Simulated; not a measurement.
# The cluster NaH₂ (doublet): one molecule under many settings

How do the results and run time of the cluster NaH₂ (doublet) respond when the settings are drawn wide?

Method: the settings change from run to run; program: unnamed code, Gaussian basis.

### Step 1. The relaxed structure

The structure was relaxed beforehand with r2SCAN-D4 in a triple-zeta def2 set.

3 atoms, charge 0, spin multiplicity 2.

Atoms are counted from 1 here; the program's logs count them from 0.

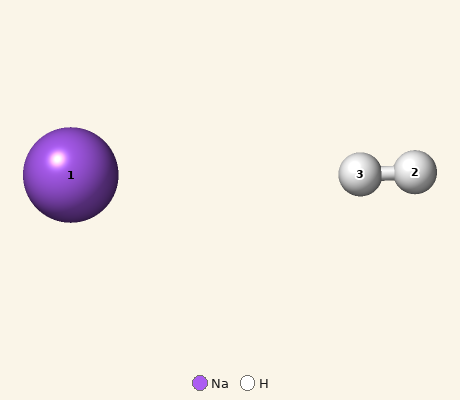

The structure; sodium purple, hydrogen white; atoms are numbered from 1 in the order of the file.

As a file:

```xyz
3
charge 0, multiplicity 2
Na   -1.2416   -2.5951   -0.2062
H     0.7697    1.6379    0.1305
H     0.4719    0.9572    0.0758
```

### Step 2. SVWN5/def2-mTZVP

This run has restricted open-shell orbitals, a point charge of -1.00 e beside it.

The input, in.yaml:

```yaml
crystal:
  periodic: [false, false, false]
  atoms:
    - {symbol: Na, position_ang: [-1.241617, -2.595095, -0.206235]}
    - {symbol: H, position_ang: [0.769671, 1.637917, 0.130475]}
    - {symbol: H, position_ang: [0.471947, 0.957178, 0.075770]}
basis:
  gaussian: {orbitals: def2-mTZVP, point_charges: [{charge: -1.00, position_ang: [4.100, 0.536, -0.210]}]}
magnetization: {spin_polarized: false, initial_magnetization: 1}
hamiltonian: {xc: {name: SVWN5}}
```

On the command line:

```console
$ dft run in.yaml --threads 4 --pin off --events-out ev --progress --plain --max-ram 3916MiB
```

Output:

```text
Functional definition: SVWN5
  name "SVWN5"
  cite "Dirac, Proc. Camb. Phil. Soc. 26, 376 (1930) doi:10.1017/S0305004100016108"
  cite "Slater, Phys. Rev. 81, 385 (1951) doi:10.1103/PhysRev.81.385"
  cite "Vosko, Wilk & Nusair, Can. J. Phys. 58, 1200 (1980) doi:10.1139/p80-159"
  exchange = slater_x
  correlation = vwn5_c
234 factors; integrals over basis functions are off by at most 1.8e-3 eV
mean field evaluation 1: about -4423.4190 eV, gradient 9.4e0 eV
mean field evaluation 2: about -4423.3979 eV, gradient 9.5e0 eV
mean field evaluation 4: about -4423.6791 eV, gradient 1.2e0 eV
mean field evaluation 8: about -4423.6802 eV, gradient 1.1e-3 eV
mean field -4423.68019422 eV, -162.5672486594 hartree, gradient 3.9e-5 eV, S^2 0.750000; 0 other end points of the search recorded, 0 dependent functions left out
reference -4423.68024224 eV, -162.5672504240 hartree; 7, 6 occupied and 13, 14 virtual orbitals, 234 factors
Total energy: -4423.68024224 eV, -162.5672504240 hartree
```

Wall time 0.15 s (4 threads of Arm Neoverse V1, shared host).

### Step 3. wB97M-V/6-31++G**

Set apart from the defaults: atoms shaken by 0.15 Å, the search for lower states set to off.

The input, in.yaml:

```yaml
crystal:
  periodic: [false, false, false]
  atoms:
    - {symbol: Na, position_ang: [-1.280993, -2.750743, -0.250440]}
    - {symbol: H, position_ang: [0.610064, 1.488239, 0.189928]}
    - {symbol: H, position_ang: [0.579716, 0.663831, 0.102046]}
basis:
  gaussian: {orbitals: "6-31++G**"}
magnetization: {spin_polarized: true, initial_magnetization: 1}
hamiltonian: {xc: {name: wB97M-V}}
scf: {lower_state_search: off}
output: {forces: true}
```

Same command.

Output:

```text
Functional definition: wB97M-V
  name "wB97M-V"
  cite "Mardirossian & Head-Gordon, J. Chem. Phys. 144, 214110 (2016) doi:10.1063/1.4952647"
  cite "Becke, J. Chem. Phys. 107, 8554 (1997) doi:10.1063/1.475007"
  cite "Vydrov & Van Voorhis, J. Chem. Phys. 133, 244103 (2010) doi:10.1063/1.3521275"
  # Of w^i u^j: cxij and so on, Table III.
  parameter omega = 0.3/bohr
  parameter cx = 0.15
  parameter cx01 = 1.007
  parameter cx10 = 0.259
  parameter css00 = 0.443
  parameter css04 = -1.437
  parameter css10 = -4.535
  parameter css20 = -3.390
  parameter css43 = 4.278
  parameter cos00 = 1.000
  parameter cos10 = 1.358
  parameter cos20 = 2.924
  parameter cos21 = -8.812
  parameter cos60 = -1.390
  parameter cos61 = 9.142
  parameter b = 6.0
  parameter c = 0.01
  gx(w, u) = 1 - cx + cx01*u + cx10*w
  gss(w, u) = css00 + css04*u^4 + css10*w + css20*w^2 + css43*w^4*u^3
  gos(w, u) = cos00 + cos10*w + (cos20 + cos21*u)*w^2 + (cos60 + cos61*u)*w^6
  exchange = spin_sum(e_x_unif_sr(omega)*gx(b97_w, b97_u_x)) + cx*exact_x_sr(omega) + exact_x_lr(omega)
  correlation = spin_sum(e_c_pw_mod_same_spin*gss(b97_w, b97_u_same))
      + integral(e_c_pw_mod_opposite_spin*gos(b97_w_opposite, b97_u_opposite)) + vv10(b, c)
these checks for a lower state are left out or cut short: stability, starts, cluster_reference, orbital_swaps, neighbouring_geometries, increment
304 factors; integrals over basis functions are off by at most 1.1e-3 eV
132 factors; integrals over basis functions are off by at most 2.2e-4 eV
mean field evaluation 1: about -4446.2682 eV, gradient 2.8e0 eV
mean field evaluation 2: about -4446.3956 eV, gradient 6.9e-1 eV
mean field evaluation 4: about -4446.3946 eV, gradient 6.8e-1 eV
mean field evaluation 8: about -4446.4117 eV, gradient 1.2e-2 eV
mean field evaluation 16: about -4446.4117 eV, gradient 4.0e-5 eV
mean field -4446.41173619 eV, -163.4026174188 hartree, gradient 9.1e-6 eV, S^2 0.750011; 0 other end points of the search recorded, 0 dependent functions left out
the calculation of the forces begins
reference -4446.41179920 eV, -163.4026197346 hartree; 7, 6 occupied and 28, 29 virtual orbitals, 304 factors
Total energy: -4446.41179920 eV, -163.4026197346 hartree
Atom 0 at    -1.280993    -2.750743    -0.250440 Å, force    -0.010645    -0.022525    -0.002336 eV/Å
Atom 1 at     0.610064     1.488239     0.189928 Å, force    -0.082257    -2.417842    -0.257787 eV/Å
Atom 2 at     0.579716     0.663831     0.102046 Å, force     0.092902     2.440367     0.260123 eV/Å
Dipole moment:     0.002407     0.026366     0.002801 e Å
Checks for a lower state left out: stability, starts, cluster_reference, orbital_swaps, neighbouring_geometries, increment
```

Wall time 1.4 s (4 threads of Arm Neoverse V1, shared host).

Largest force 2.456 eV/Å, dipole 0.13 D, ⟨S²⟩ 0.750.

### Step 4. r2SCANh/pcseg-2

This run has restricted open-shell orbitals, a grid of angular degree 23, D4 dispersion, relativity set to none, the search for lower states set to off.

The input, in.yaml:

```yaml
crystal:
  periodic: [false, false, false]
  atoms:
    - {symbol: Na, position_ang: [-1.241617, -2.595095, -0.206235]}
    - {symbol: H, position_ang: [0.769671, 1.637917, 0.130475]}
    - {symbol: H, position_ang: [0.471947, 0.957178, 0.075770]}
basis:
  gaussian: {orbitals: pcseg-2, final_grid: {core_spheres: 8, valence_spheres: 7, degree: 23}}
magnetization: {spin_polarized: false, initial_magnetization: 1}
hamiltonian: {xc: {name: r2SCANh}, dispersion: d4, pseudopotentials: {relativity: none}}
scf: {lower_state_search: off}
output: {forces: true}
```

The command is unchanged.

Output:

```text
Functional definition: r2SCANh
  name "r2SCANh"
  cite "Bursch, Neugebauer, Ehlert & Grimme, J. Chem. Phys. 156, 134105 (2022) doi:10.1063/5.0086040"
  cite "Furness, Kaplan, Ning, Perdew & Sun, J. Phys. Chem. Lett. 11, 8208 (2020) doi:10.1021/acs.jpclett.0c02405"
  cite "Furness, Kaplan, Ning, Perdew & Sun, J. Phys. Chem. Lett. 11, 9248 (2020) doi:10.1021/acs.jpclett.0c03077"
  parent r2scan
  parameter a = 0.1
  parameter k0 = 0.174
  parameter k1 = 0.065
  parameter a1 = 4.9479
  exchange = (1 - a)*r2scan_x(k0 = k0, k1 = k1, a1 = a1) + a*exact_x
  correlation = r2scan_c
these checks for a lower state are left out or cut short: stability, starts, cluster_reference, orbital_swaps, neighbouring_geometries, increment
307 factors; their error is unknown
mean field evaluation 1: about -4446.5680 eV, gradient 6.9e0 eV
mean field evaluation 2: about -4446.8041 eV, gradient 1.7e0 eV
mean field evaluation 4: about -4446.8151 eV, gradient 1.3e-1 eV
mean field evaluation 8: about -4446.8086 eV, gradient 7.6e-3 eV
mean field evaluation 16: about -4446.8086 eV, gradient 7.9e-7 eV
mean field -4446.80857642 eV, -163.4172010285 hartree, gradient 7.9e-7 eV, S^2 0.750000; 0 other end points of the search recorded, 0 dependent functions left out
the calculation of the forces begins
reference -4446.80861522 eV, -163.4172024542 hartree; 7, 6 occupied and 40, 41 virtual orbitals, 307 factors
Total energy: -4446.81894485 eV, -163.4175820611 hartree
Atom 0 at    -1.241617    -2.595095    -0.206235 Å, force     0.000045    -0.000114    -0.000011 eV/Å
Atom 1 at     0.769671     1.637917     0.130475 Å, force    -0.035251    -0.081790    -0.006584 eV/Å
Atom 2 at     0.471947     0.957178     0.075770 Å, force     0.035207     0.081904     0.006595 eV/Å
Dipole moment:    -0.003864    -0.005466    -0.000407 e Å
Checks for a lower state left out: stability, starts, cluster_reference, orbital_swaps, neighbouring_geometries, increment
```

Wall time 0.45 s (4 threads of Arm Neoverse V1, shared host).

Largest force 0.089 eV/Å, dipole 0.03 D.

### Step 5. All runs side by side

```tsv
level	charge	multiplicity	geometry	functions	energy (eV)	time
SVWN5/def2-mTZVP	0	2	relaxed, point charge	20	-4423.680	0.15 s
wB97M-V/6-31++G**	0	2	shaken	35	-4446.412	1.4 s
r2SCANh/pcseg-2	0	2	relaxed	47	-4446.819	0.45 s
```

### Step 6. Outcome

| quantity | value |
| --- | --- |
| runs | 3 |
| quickest | SVWN5/def2-mTZVP, 0.15 s |
| slowest | wB97M-V/6-31++G**, 1.4 s |

**Reading.** The runs differ in state or geometry as well as level, so their energies can't be set against each other. wB97M-V/6-31++G** took 9 times as long as SVWN5/def2-mTZVP. The jobs differ in tasks and options as well as level. At the r2SCAN-D4/def2-TZVP geometry and in the same state, the sound runs without point charges leave forces up to 0.09 eV/Å (r2SCANh/pcseg-2), against 2.5 eV/Å where the atoms were moved.
